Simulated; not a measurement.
# Functionals, potentials and the resistivity of Lu (P6_3/mmc), part 2 of 5

Each step names its level of theory.

So far. Step 2 (Tight relaxation): The largest force is now zero by symmetry and the largest stress component 0.0070 GPa. Step 3 (Relaxing tightly for phonons (LDA, PAW)): The largest force is now zero by symmetry and the largest stress component 7.1e-4 GPa, small enough for phonons.

### Step 4. Resistivity: LDA at its own relaxed cell (continued)

Level of this step: DFT LDA, scalar-relativistic, plane waves, PAW.

The Eliashberg function α²F has structure finer than the step of the table below, so its rows give means over 1 meV, whole bins alone (the curve runs from 0.064 to 16.4 meV). Peaks (meV: height): α²F 11.1: 0.543, 11.8: 0.641, 13.2: 0.828; α²F tr 11.1: 0.624, 11.8: 0.709, 13.2: 0.990.

Table of Eliashberg function α²F by phonon energy; means over each step:

| phonon energy (meV) | α²F | α²F tr |
| --- | --- | --- |
| 1 | 3.5e-5 | 1.0e-6 |
| 2 | 5.6e-4 | 1.8e-4 |
| 3 | 0.00264 | 0.00101 |
| 4 | 0.00705 | 0.00372 |
| 5 | 0.0143 | 0.00922 |
| 6 | 0.0270 | 0.0192 |
| 7 | 0.0534 | 0.0404 |
| 8 | 0.110 | 0.0939 |
| 9 | 0.209 | 0.208 |
| 10 | 0.354 | 0.367 |
| 11 | 0.475 | 0.524 |
| 12 | 0.486 | 0.524 |
| 13 | 0.599 | 0.696 |
| 14 | 0.388 | 0.485 |
| 15 | 0.120 | 0.146 |

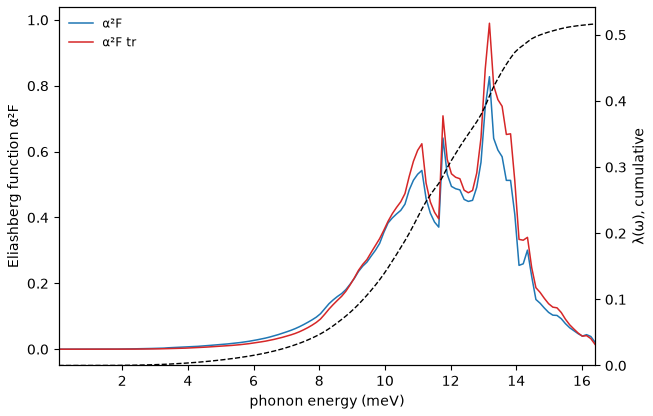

Eliashberg function α²F, plotted against phonon energy. The dashed line is the running λ.

Phonon-limited, linearised Boltzmann equation on a 12x12x8 mesh. Table of resistivity by temperature; values in μΩ cm:

| temperature (K) | along x | along z |
| --- | --- | --- |
| 20 | 0.120 | 0.0624 |
| 50 | 3.26 | 1.78 |
| 80 | 7.95 | 4.40 |
| 100 | 10.9 | 6.08 |
| 150 | 18.0 | 10.1 |
| 200 | 24.8 | 13.9 |
| 273 | 34.6 | 19.4 |
| 300 | 38.2 | 21.5 |
| 400 | 51.6 | 29.1 |
| 500 | 65.3 | 36.7 |
| 600 | 79.2 | 44.4 |
| 800 | 108 | 60.0 |

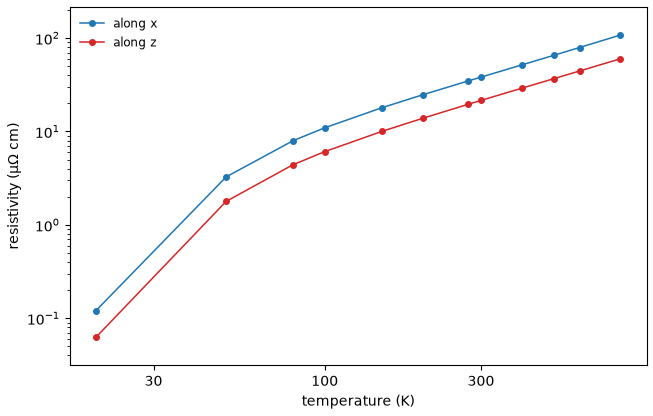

Resistivity against temperature.

Resistivity, by row:

| T (K) | ρ_xx (μΩ cm) | ρ_yy | ρ_zz | ρ by Ziman's lowest order, mean | ρ by relaxation times, mean | within 2 % of the coarser mesh |
| --- | --- | --- | --- | --- | --- | --- |
| 20 | 0.1203 | 0.1203 | 0.06242 | 0.1819 | 0.1145 | no |
| 50 | 3.261 | 3.261 | 1.784 | 3.24 | 2.741 | no |
| 80 | 7.953 | 7.953 | 4.403 | 7.196 | 6.544 | no |
| 100 | 10.95 | 10.95 | 6.082 | 9.757 | 8.98 | no |
| 150 | 18.02 | 18.02 | 10.06 | 15.92 | 14.75 | no |
| 200 | 24.81 | 24.81 | 13.9 | 21.91 | 20.32 | no |
| 273 | 34.57 | 34.57 | 19.44 | 30.57 | 28.33 | no |
| 300 | 38.17 | 38.17 | 21.49 | 33.78 | 31.29 | no |
| 400 | 51.6 | 51.6 | 29.06 | 45.78 | 42.32 | no |
| 500 | 65.27 | 65.27 | 36.69 | 58.05 | 53.52 | no |
| 600 | 79.21 | 79.21 | 44.38 | 70.63 | 64.93 | no |
| 800 | 107.7 | 107.7 | 60.04 | 96.59 | 88.22 | no |

Some points of the scattering mesh along the symmetry lines, up to three branches each (those of largest λ), at most 39 rows; the frequencies are those of the scattering step, which can differ from the solved and plainly interpolated ones; single rows converge slowly. Mode couplings:

| q1 | q2 | q3 | branch | ħω (meV) | λ_q | half width (meV) |
| --- | --- | --- | --- | --- | --- | --- |
| 0.3333 | 0 | 0 | 1 | 7.18 | 0.0856 | 0.0196 |
| 0.3333 | 0 | 0 | 3 | 11.39 | 0.103 | 0.0592 |
| 0.3333 | 0 | 0 | 5 | 13.21 | 0.113 | 0.0881 |
| 0.3333 | 0.3333 | 0 | 1 | 11.68 | 0.157 | 0.0951 |
| 0.3333 | 0.3333 | 0 | 2 | 11.68 | 0.157 | 0.0951 |
| 0.3333 | 0.3333 | 0 | 6 | 14.57 | 0.119 | 0.113 |
| 0 | 0 | 0.125 | 3 | 3.21 | 0.171 | 0.00784 |
| 0 | 0 | 0.125 | 4 | 9.74 | 0.0768 | 0.0324 |
| 0 | 0 | 0.125 | 5 | 9.74 | 0.0768 | 0.0324 |
| 0.0833 | 0 | 0.5 | 3 | 7.67 | 0.0532 | 0.0139 |
| 0.0833 | 0 | 0.5 | 5 | 11.75 | 0.102 | 0.0628 |
| 0.0833 | 0 | 0.5 | 6 | 11.75 | 0.102 | 0.0628 |
| 0.4167 | 0 | 0.5 | 3 | 12.34 | 0.134 | 0.0909 |
| 0.4167 | 0 | 0.5 | 4 | 12.34 | 0.134 | 0.0909 |
| 0.4167 | 0 | 0.5 | 5 | 13.27 | 0.0829 | 0.065 |
| 0.25 | 0.25 | 0.5 | 1 | 11.19 | 0.0943 | 0.0526 |
| 0.25 | 0.25 | 0.5 | 3 | 12.05 | 0.134 | 0.0866 |
| 0.25 | 0.25 | 0.5 | 4 | 12.05 | 0.134 | 0.0866 |
| 0.5 | 0 | 0.375 | 1 | 9.96 | 0.0901 | 0.0398 |
| 0.5 | 0 | 0.375 | 2 | 11.19 | 0.127 | 0.071 |
| 0.5 | 0 | 0.375 | 4 | 13.35 | 0.164 | 0.13 |
| 0.3333 | 0.3333 | 0.5 | 1 | 11.68 | 0.11 | 0.0667 |
| 0.3333 | 0.3333 | 0.5 | 3 | 11.8 | 0.174 | 0.108 |
| 0.3333 | 0.3333 | 0.5 | 4 | 11.8 | 0.174 | 0.108 |
| 0.3333 | 0.3333 | 0 | 1 | 11.68 | 0.157 | 0.0951 |
| 0.3333 | 0.3333 | 0 | 2 | 11.68 | 0.157 | 0.0951 |
| 0.3333 | 0.3333 | 0 | 6 | 14.57 | 0.119 | 0.113 |

Largest shares of lambda; single rows converge slowly. Strongest modes:

| q1 | q2 | q3 | star | branch | ħω (meV) | λ_q | half width (meV) |
| --- | --- | --- | --- | --- | --- | --- | --- |
| 0.25 | 0.3333 | 0.25 | 24 | 1 | 10.9 | 0.1632 | 0.08631 |
| 0.1667 | 0.3333 | 0.25 | 24 | 2 | 10.21 | 0.1534 | 0.07119 |
| 0.25 | 0.3333 | 0.375 | 24 | 2 | 11.37 | 0.1511 | 0.08696 |
| 0.25 | 0.3333 | 0.375 | 24 | 4 | 12.41 | 0.1453 | 0.09958 |
| 0.08333 | 0.4167 | 0.375 | 24 | 4 | 13.25 | 0.1409 | 0.1101 |
| 0.08333 | 0.4167 | 0.375 | 24 | 2 | 11.17 | 0.1393 | 0.07733 |
| 0.1667 | 0.3333 | 0.375 | 24 | 2 | 11.13 | 0.1387 | 0.07647 |
| 0.1667 | 0.25 | 0.25 | 24 | 2 | 9.574 | 0.1334 | 0.05442 |

300 K. Cumulative share of the conductivity against mean free path:

| mean free path (nm) | along x | along z |
| --- | --- | --- |
| 1.12 | 0.00370 | 0.00357 |
| 1.26 | 0.00546 | 0.00379 |
| 1.41 | 0.00761 | 0.0054 |
| 1.58 | 0.0221 | 0.00977 |
| 1.78 | 0.0311 | 0.0367 |
| 2.00 | 0.110 | 0.0918 |
| 2.24 | 0.137 | 0.151 |
| 2.51 | 0.245 | 0.307 |
| 2.82 | 0.337 | 0.417 |
| 3.16 | 0.445 | 0.638 |
| 3.55 | 0.484 | 0.746 |
| 3.98 | 0.509 | 0.771 |
| 4.47 | 0.673 | 0.847 |
| 5.01 | 0.854 | 0.933 |
| 5.62 | 0.913 | 0.974 |

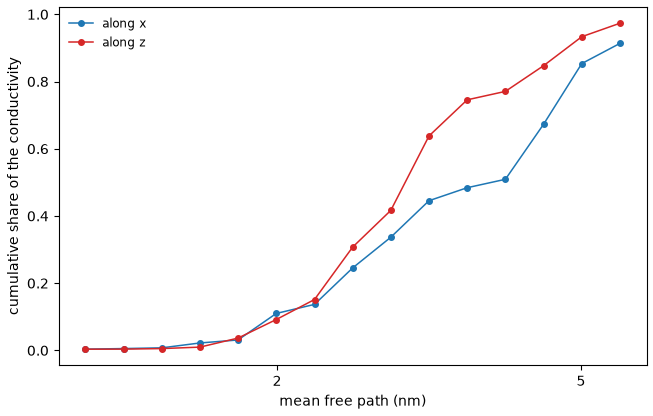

Cumulative share of the conductivity, plotted against mean free path.

Resistivity by mesh:

| mesh | T (K) | mean rho (μΩ cm) |
| --- | --- | --- |
| 12x12x8 | 20 | 0.101 |
| 12x12x8 | 300 | 32.61 |
| 12x12x8 | 800 | 91.8 |
| 6x6x4 | 20 | 0.1292 |
| 6x6x4 | 300 | 43.85 |
| 6x6x4 | 800 | 116.7 |

Harmonic. Thermo, by row:

| T (K) | F_vib (meV/atom) | S (J/mol-atom/K) | C_V (J/mol-atom/K) |
| --- | --- | --- | --- |
| 0 | 16.91 | 0 | 0 |
| 50 | 15.65 | 7.961 | 14.55 |
| 100 | 8.02 | 20.81 | 21.56 |
| 150 | -5.26 | 29.96 | 23.36 |
| 200 | -22.63 | 36.78 | 24.03 |
| 250 | -43.14 | 42.19 | 24.35 |
| 300 | -66.19 | 46.64 | 24.53 |
| 350 | -91.37 | 50.43 | 24.64 |
| 400 | -118.4 | 53.73 | 24.71 |
| 450 | -147 | 56.64 | 24.76 |
| 500 | -177 | 59.25 | 24.79 |
| 550 | -208.3 | 61.62 | 24.82 |
| 600 | -240.8 | 63.77 | 24.84 |
| 650 | -274.4 | 65.76 | 24.85 |
| 700 | -309 | 67.61 | 24.86 |
| 750 | -344.5 | 69.32 | 24.88 |
| 800 | -380.8 | 70.93 | 24.88 |
| 850 | -418 | 72.44 | 24.89 |
| 900 | -455.9 | 73.86 | 24.89 |
| 950 | -494.5 | 75.21 | 24.9 |
| 1000 | -533.8 | 76.48 | 24.9 |

Harmonic mean-square displacement, third of the trace. U eq, by row:

| T (K) | Lu1 U_eq (Å²) | Lu2 U_eq (Å²) |
| --- | --- | --- |
| 0 | 0.00114 | 0.00114 |
| 100 | 0.00241 | 0.00241 |
| 300 | 0.00664 | 0.00664 |
| 600 | 0.01317 | 0.01317 |

Some states were left unconverged by the eigensolver. By its own test the run is not converged in the mesh. λ = 0.516 and 32.6 μΩ cm at 300 K. The run's own test puts 43 % between its two finest meshes on the component of the resistivity at 300 K that moves most, so it is not converged.

### Step 5. Tight relaxation (PBEsol, PAW)

The cell is relaxed at this level, with tight thresholds.

This step: DFT PBEsol, scalar-relativistic, plane waves, PAW.

input.yaml reads:

```yaml
crystal:
  lattice:
    - [3.5047617492, 0.0, 0.0]
    - [-1.7523808746, 3.035212709, 0.0]
    - [0.0, 0.0, 5.4630268979]
  atoms:
    - { symbol: Lu, position: [0.3333333333, 0.6666666667, 0.25] }
    - { symbol: Lu, position: [0.6666666667, 0.3333333333, 0.75] }
kpoints:
  mp_grid: { grid: [9, 9, 6] }
hamiltonian:
  xc: pbesol
scf:
  occupations: { method: methfessel_paxton, width: 0.2 }
output:
  forces: true
  stress: true
  eigenvalues: true
relax:
  adjacent_minimum: "off"
  f_tol: 0.001
  max_steps: 60
  cell: { stress_tol: 0.01 }
```

The run is started by

```console
$ dft run input.yaml --threads 4 --pin off --max-ram 10240MiB --backend cpu --events-out ev --progress --plain --runs-dir out
```

Numbers of over 12 decimals in the logs are rounded to 6 here.

Output:

```text
[the first part of the log is left out]
  E_xc         = -432.770569
  E_vxc        = -514.747476  (∫ρ·V_xc dr)
  E_paw        = -14511.668640  (= ΣΔE_a)
  E_vpaw       = 696.526971  (= ΣTr[D̂ρ^β])
  E_aug_tail   = 0.000067  (compensation charges beyond the density's cutoff)
  E_ewald      = -8613.033364
  E_core_change = 2.384335  (= ΣΔE_core)
  E_smearing   = 0.002208  (= −TS)
  E_closure    = -0.000000  (closes the sum)
  Σ components = -29222.970769   (vs F -29222.970769, Δ=0.00e0)
[...]
--- Stress (GPa, compression-positive) ---
       -0.000219      -0.000000       0.000000
       -0.000000      -0.000219       0.000000
       -0.000000       0.000000      -0.000050
  P = ⅓ Tr σ = -0.0002 GPa (-0.002 kbar)
--- Band table (eV; the first three rows and the last of 48) ---
[...]
--- Relaxed structure (5 steps of the walk, 5 accepted, 2 SCFs on fresh bases) ---
[...]
cell:  # Å, volume = 54.9094 Å³
    - [3.444284, 0, 0]
    - [-1.722142, 2.982837, 0]
    - [0, 0, 5.344632]
  atoms:
    - { symbol: Lu, position: [0.333333, 0.666667, 0.25] }
    - { symbol: Lu, position: [0.666667, 0.333333, 0.75] }
```

Wall time 8.1 s (4 threads of Intel Xeon Platinum 8488C (Sapphire Rapids), shared host); peak memory 0.49 GiB; 29 s of CPU time.

Relaxation path:

| step | energy less that of the first step (eV) | largest force component (eV/Å) | pressure (GPa) | volume (Å³) |
| --- | --- | --- | --- | --- |
| 1 | 0.0000 | 0.0000 | -2.59 | 58.11 |
| 2 | -0.0274 | 0.0000 | 0.39 | 54.51 |
| 3 | -0.0279 | 0.0000 | -0.03 | 54.95 |
| 4 | -0.0279 | 0.0000 | 0.00 | 54.92 |
| 5 | -0.0271 | 0.0000 | -0.01 | 54.92 |
| 6 | -0.0271 | 0.0000 | 0.00 | 54.91 |
| 7 | -0.0271 | 0.0000 | 0.00 | 54.91 |

The log counts 2 steps on a newly chosen plane-wave basis, not all of them marked here; energy and pressure can jump at such steps.

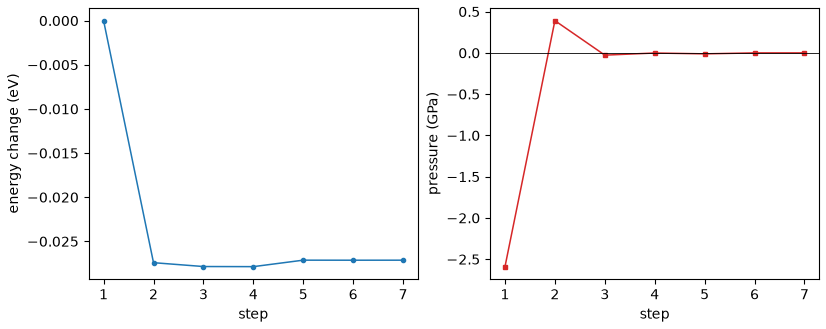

Energy and pressure along the relaxation.

| conventional cell, symmetrised | before | after | change |
| --- | --- | --- | --- |
| a (Å) | 3.505 | 3.444 | -1.7 % |
| b (Å) | 3.505 | 3.444 | -1.7 % |
| c (Å) | 5.463 | 5.345 | -2.2 % |
| volume (Å³/atom) | 29.06 | 27.45 | -5.5 % |

The relaxed structure:

```cif
data_structure
_symmetry_space_group_name_H-M 'P 1'
_symmetry_Int_Tables_number 1
_cell_length_a 3.4443
_cell_length_b 3.4443
_cell_length_c 5.3446
_cell_angle_alpha 90.000
_cell_angle_beta 90.000
_cell_angle_gamma 120.000
_cell_volume 54.91
loop_
_atom_site_label
_atom_site_type_symbol
_atom_site_fract_x
_atom_site_fract_y
_atom_site_fract_z
_atom_site_occupancy
Lu1 Lu 0.33333 0.66667 0.25000 1
Lu2 Lu 0.66667 0.33333 0.75000 1
```

Numbers from this step:

* pressure: -1.63e-4 GPa
* volume per atom: 27.45 Å³

The largest force is now zero by symmetry and the largest stress component 2.2e-4 GPa, small enough for phonons.

### Step 6. Resistivity: PBEsol at its own relaxed cell

The functional sets the lattice constant, the bands and the force constants.

input.yaml reads:

```yaml
crystal:
  lattice:
    - [3.4442840328, 0.0, 0.0]
    - [-1.7221420164, 2.9828374703, 0.0]
    - [0.0, 0.0, 5.3446324729]
  atoms:
    - { symbol: Lu, position: [0.3333333333, 0.6666666667, 0.25] }
    - { symbol: Lu, position: [0.6666666667, 0.3333333333, 0.75] }
kpoints:
  mp_grid: { grid: [9, 9, 4] }
hamiltonian:
  xc: pbesol
scf:
  occupations: { method: methfessel_paxton, width: 0.2 }
output:
  eigenvalues: true
phonons:
  method: dfpt
  qmesh: [3, 3, 1]
  temperatures: { t_max: 1000, t_step: 50 }
  qpath:
    path:
      - [[0.0, 0.0, 0.0], [0.5, 0.0, 0.0], [0.33333333, 0.33333333, 0.0], [0.0, 0.0, 0.0], [0.0, 0.0, 0.5], [0.5, 0.0, 0.5], [0.33333333, 0.33333333, 0.5], [0.0, 0.0, 0.5]]
      - [[0.5, 0.0, 0.5], [0.5, 0.0, 0.0]]
      - [[0.33333333, 0.33333333, 0.5], [0.33333333, 0.33333333, 0.0]]
    npoints: 10
  electrical_resistivity:
    mesh: [12, 12, 8]
    temperatures: [20.0, 50.0, 80.0, 100.0, 150.0, 200.0, 273.0, 300.0, 400.0, 500.0, 600.0, 800.0]
  superconductivity: { mesh: [12, 12, 8], eliashberg_equations: false }
```

Output:

```text
[...]
Crystal: 2 atoms, lattice volume = 54.909 Å³
Basis set: ecut = 420 eV, 1085 PW (Γ), exchange–correlation on 48×48×72 points (8 copies of the dense FFT grid, shifted against one another)
Bands: 31, of which v1, the nominal top of the filled ones, is band 25 counted from 1 (24 counted from 0)
Symmetry: 24 space group operations
k-points: 36 of 324
[...]
SCF iter   1: F=—  HF=-29222.992299 eV  |F-HF|=—  |Δ(HF+E_count)|=         —  Δρ=2.84e-3  dr2=4.11e-3  ethr=1.77e-3  ⟨swp⟩=5.4  Hψ=4689  notcnv=0
[...]
SCF iter  11: F=-29222.982211 eV  HF=-29222.982211 eV  |F-HF|=7.28e-12  |Δ(HF+E_count)|=  2.18e-11  S|Δr|=    0.00e0  Δρ=7.07e-8  dr2=2.03e-12  ethr=1.00e-12  ⟨swp⟩=13.0  Hψ=8308  notcnv=0
SCF 1 converged in 11 iterations: F = -29222.982211 eV  dr2 = 2.03e-12
[...]
SCF iter   1: F=—  HF=-29222.992299 eV  |F-HF|=—  |Δ(HF+E_count)|=         —  Δρ=2.84e-3  dr2=4.11e-3  ethr=1.77e-3  ⟨swp⟩=5.4  Hψ=4689  notcnv=0
[...]
SCF iter  11: F=-29222.982211 eV  HF=-29222.982211 eV  |F-HF|=3.64e-12  |Δ(HF+E_count)|=  2.18e-11  S|Δr|=    0.00e0  Δρ=7.05e-8  dr2=2.02e-12  ethr=1.00e-12  ⟨swp⟩=4.7  Hψ=4244  notcnv=0
SCF 2 converged in 11 iterations: F = -29222.982211 eV  dr2 = 2.02e-12
[...]
SCF converged after 11 iterations
[...]
Free energy (F): -29222.982211 eV
[...]
Internal energy: -29222.988245 eV  (E = F + TS)
E sigma→0 (E₀):  -29222.983720 eV
Entropy (-TS):   0.006033 eV (3.017 meV/atom)
Fermi energy:    14.527590 eV
[...]
--- Band table (eV; the first three rows and the last of 36) ---
  k-point 0: bands = [... 21 lower, 9.7985, 9.8036, 12.0115, 15.4335, 16.7058, 16.7058, 17.2365, 17.5124, ... 2 higher]
  k-point 1: bands = [... 21 lower, 9.7992, 9.8029, 11.4907, 15.2813, 16.5079, 16.5079, 16.7450, 17.1131, ... 2 higher]
  k-point 2: bands = [... 21 lower, 9.8011, 10.0977, 10.0977, 15.7756, 15.7756, 16.5923, 16.5923, 16.5923, ... 2 higher]
  k-point 35: bands = [... 21 lower, 9.7771, 13.8648, 13.8648, 14.0140, 14.0140, 14.9560, 14.9560, 18.0215, ... 2 higher]
[...]
ASR residual: 2.825e-5 → 0.000e0 eV/Å²; symmetrization residual: 5.593e-11 eV/Å²
  ASR residual per site (eV/Å²): 2.83e-5 2.83e-5
  Γ frequencies (cm⁻¹): 0.00 0.00 0.00 78.12 78.12 128.93
--- Phonons (arbitrary-q DFPT): 3 irreducible q on the 3×3×1 mesh ---
[...]
interpolated dispersion: 93 rows × 6 modes
[...]
--- Electrical resistivity: potentials and phonons of a 3×3×1 supercell ---
[...]
at the Fermi level of each mesh (of a tensor a third of its trace):
[...]
12×12×8                     1.5294              4.3550    0.4742    0.5115          10.753
          6×6×4                     1.4855              3.8196    0.4598    0.5155          10.754
  resistivity on the deck's mesh, µΩ·cm:
[...]
20.00     1.1450e-1              no     1.3881e-1     1.3881e-1     6.5860e-2       2.0242e-1         1.3672e-1
     50.00      3.0048e0              no      3.6158e0      3.6158e0      1.7828e0        3.5244e0          2.9853e0
     80.00      7.3041e0              no      8.7720e0      8.7720e0      4.3683e0        7.7867e0          7.0350e0
    100.00      1.0039e1              no      1.2049e1      1.2049e1      6.0205e0        1.0538e1          9.6202e0
    150.00      1.6478e1              no      1.9751e1      1.9751e1      9.9325e0        1.7141e1          1.5731e1
    200.00      2.2647e1              no      2.7112e1      2.7112e1      1.3716e1        2.3542e1          2.1602e1
    273.00      3.1507e1              no      3.7660e1      3.7660e1      1.9200e1        3.2797e1          3.0048e1
    300.00      3.4780e1              no      4.1553e1      4.1553e1      2.1236e1        3.6233e1          3.3171e1
    400.00      4.7003e1              no      5.6075e1      5.6075e1      2.8860e1        4.9145e1          4.4835e1
    500.00      5.9447e1              no      7.0844e1      7.0844e1      3.6653e1        6.2413e1          5.6711e1
    600.00      7.2109e1              no      8.5850e1      8.5850e1      4.4627e1        7.6025e1          6.8783e1
    800.00      9.7924e1              no      1.1633e2      1.1633e2      6.1121e1        1.0406e2          9.3341e1
[...]
vibrations of 9 cells: unjudged by the run; compare a larger repeat
[...]
--- Superconductivity: potentials and phonons of a 3×3×1 supercell ---
[...]
mesh         λ    ħω_log (meV)  μ* declared at (meV)
        12×12×8    0.4742          10.753               11.328
          6×6×4    0.4598          10.754               11.289
  λ by the species' shares of the modes' patterns: Lu 0.4742
[...]
0.08      1.662         1.695             -             -             -             -              -
      0.10      1.218         1.241             -             -             -             -              -
      0.12      0.849         0.864             -             -             -             -              -
      0.13      0.693         0.704             -             -             -             -              -
      0.14      0.556         0.564             -             -             -             -              -
      0.16      0.335         0.339             -             -             -             -              -
      0.20      0.084         0.085             -             -             -             -              -
[...]
vibrations of 9 cells: unjudged by the run; compare a larger repeat
[...]
```

The job ended after 67 s (4 threads; peak memory 0.97 GiB; 4.1 min of CPU time).

Numbers from this step:

- zero point energy: 0.03355 eV/cell
- highest frequency, solved or plainly interpolated: 128.9 cm⁻¹
- Debye temperature (second moment): 172 K
- resistivity at 300 K: 34.78 μΩ cm, mean of the axes
- coupling constant λ: 0.4742
- density of states at the Fermi level: 1.529 states/eV a spin and cell
- log mean phonon energy ħω_log: 10.75 meV
- transport coupling constant λ_tr: 0.4995, 0.4995, 0.5356 (xx, yy, zz)
- Drude plasma energy: 3.706, 3.706, 5.425 eV (xx, yy, zz)
- resistivity times mean free path: 13.64, 13.64, 5.998 × 10⁻¹⁶ Ω m² (xx, yy, zz)
- second-moment phonon energy ħω₂: 11.33 meV
- coupling λ by branch: 0.0819, 0.0914, 0.0737, 0.0794, 0.0799, 0.0679 (branches by rank of frequency)

The Eliashberg function α²F has structure finer than the step of the table below, so its rows give means over 1 meV, whole bins alone (the curve runs from 0.062 to 15.9 meV). Peaks (meV: height): α²F 11.9: 0.669, 13.3: 0.748; α²F tr 10.9: 0.528, 11.9: 0.753, 13.3: 0.949.

The Eliashberg function α²F by phonon energy; means over each step:

| phonon energy (meV) | α²F | α²F tr |
| --- | --- | --- |
| 1 | 4.1e-5 | 3.2e-6 |
| 2 | 6.6e-4 | 1.9e-4 |
| 3 | 0.00311 | 0.00115 |
| 4 | 0.00795 | 0.00400 |
| 5 | 0.0152 | 0.00930 |
| 6 | 0.0281 | 0.0192 |
| 7 | 0.0531 | 0.0401 |
| 8 | 0.102 | 0.0896 |
| 9 | 0.194 | 0.194 |
| 10 | 0.331 | 0.349 |
| 11 | 0.407 | 0.459 |
| 12 | 0.481 | 0.537 |
| 13 | 0.542 | 0.647 |
| 14 | 0.363 | 0.456 |
| 15 | 0.0823 | 0.0952 |

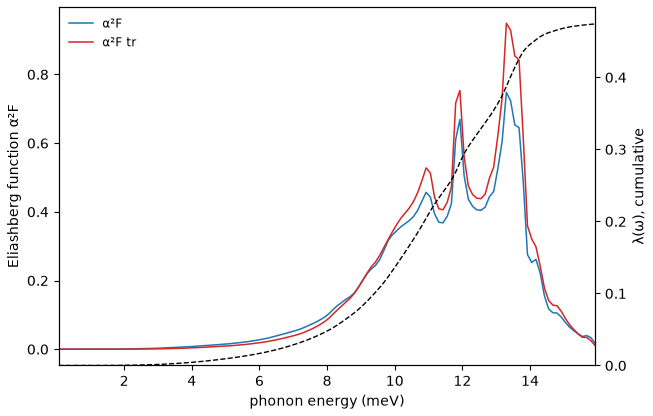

Eliashberg function α²F against phonon energy. The dashed line is the running λ.

By its own test the run is not converged in the mesh. λ = 0.474 and 34.8 μΩ cm at 300 K, against 0.516 and 32.6 in the run with LDA at its own relaxed cell (-8.2 % and +6.7 %). N(E_F) moves by +7.9 % and the coupling-weighted phonon energy by -1.0 %; λ goes as N/ω², which would give +10.0 % if the matrix elements stayed. The run's own test puts 31 % between its two finest meshes on the component of the resistivity at 300 K that moves most, more than that change; on the next coarser mesh the mean ρ changes by +2.3 % between the two runs, against +6.7 % on the finest.

(Part 2 of 5 ends here.)

[Logs are printed without paths, hosts, clocks, repeated set-up lines and the standing remarks that a program may print on its own settings, such as how far it seeks lower states.]

[Hosts, paths, dates, database ids (printed as entryN), source tags and the programs' standing remarks are cut or masked in the printed files.]
